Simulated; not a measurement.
# Image charges in a defect calculation: H_i in Li₂CdCl₄

An H interstitial, placed behind a Cl atom, on its antibonding side (H_i) in Li₂CdCl₄ (Imma), in a supercell of 56 atoms, by PBEsol. The same total energies are turned into formation energies twice: with the image charges screened by the host's static dielectric constant, and with no image correction.

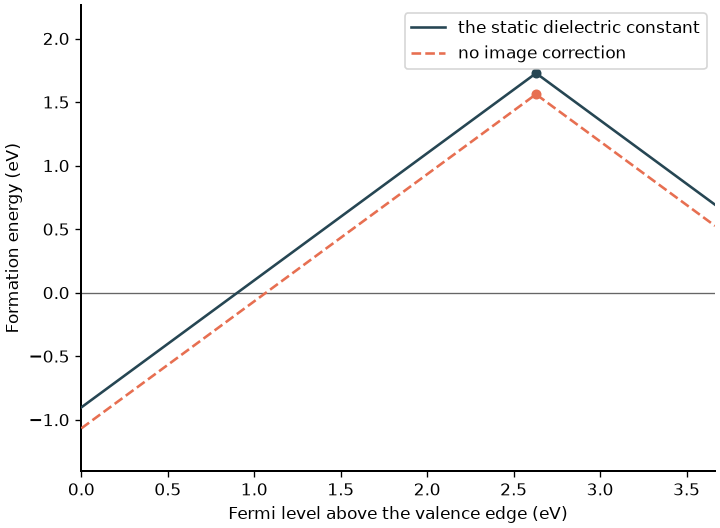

| charge state | static dielectric constant (eV) | no image correction (eV) | difference (eV) |
| --- | --- | --- | --- |
| +1 | −0.90 | −1.07 | −0.17 |
| 0 | 2.12 | 2.12 | 0.00 |
| −1 | 4.36 | 4.19 | −0.17 |

A very large dielectric constant was given, which removes the image correction; the state −1 shifts down by 0.17 eV, while the neutral one stays. ε(+1/−1) moves from 2.63 to 2.63 eV above the valence edge. Energies are for the Fermi level at the valence edge, with pure elements as references.

Measured cost of this study's runs, whether or not they are used above, all on 4 threads of Arm Neoverse V2, shared host:

| run | level | formula | atoms | charge | k-mesh | cutoff | runs | wall time |
| --- | --- | --- | --- | --- | --- | --- | --- | --- |
| relaxation of atoms | PBEsol | Li16Cd8HCl32 | 57 | -1 | 1×1×1 | 420 eV | 1 | 5.4 min |
| relaxation of atoms | PBEsol, spin-polarised | Li16Cd8HCl32 | 57 | 0 | 1×1×1 | 420 eV | 1 | 3.9 min |
| relaxation of atoms | PBEsol | Li16Cd8HCl32 | 57 | +1 | 1×1×1 | 420 eV | 1 | 93 s |
| relaxation of atoms | PBEsol | Li2CdCl4 | 56 | 0 | 1×1×1 | 420 eV | 1 | 19 s |
| SCF and bands | PBEsol | Li2CdCl4 | 14 | 0 | 5×5×5 | 420 eV | 2 | 20 s each |
| SCF, from a saved state | PBEsol | Li16Cd8HCl32 | 57 | -1 | 2×2×2 | 420 eV | 1 | 78 s |
| SCF, from a saved state | PBEsol, spin-polarised | Li16Cd8HCl32 | 57 | 0 | 2×2×2 | 420 eV | 2 | 2.7 to 2.9 min each |
| SCF and fields at the nuclei, from a saved state | PBEsol, spin-polarised | Li16Cd8HCl32 | 57 | 0 | 2×2×2 | 420 eV | 1 | 3.1 min |
| SCF, from a saved state | PBEsol | Li16Cd8HCl32 | 57 | +1 | 2×2×2 | 420 eV | 1 | 75 s |
| SCF | PBEsol | Li2CdCl4 | 56 | 0 | 2×2×2 | 420 eV | 1 | 59 s |
| place-levels (post-processing) | PBEsol | Li16Cd8HCl32 | 57 | 0 | – | – | 1 | 0.29 s |
| place-levels (post-processing) (altered settings) | PBEsol | Li16Cd8HCl32 | 57 | 0 | – | – | 1 | 0.29 s |

Each time is that of one step. Some steps read the files of earlier runs, which need not all be listed here.
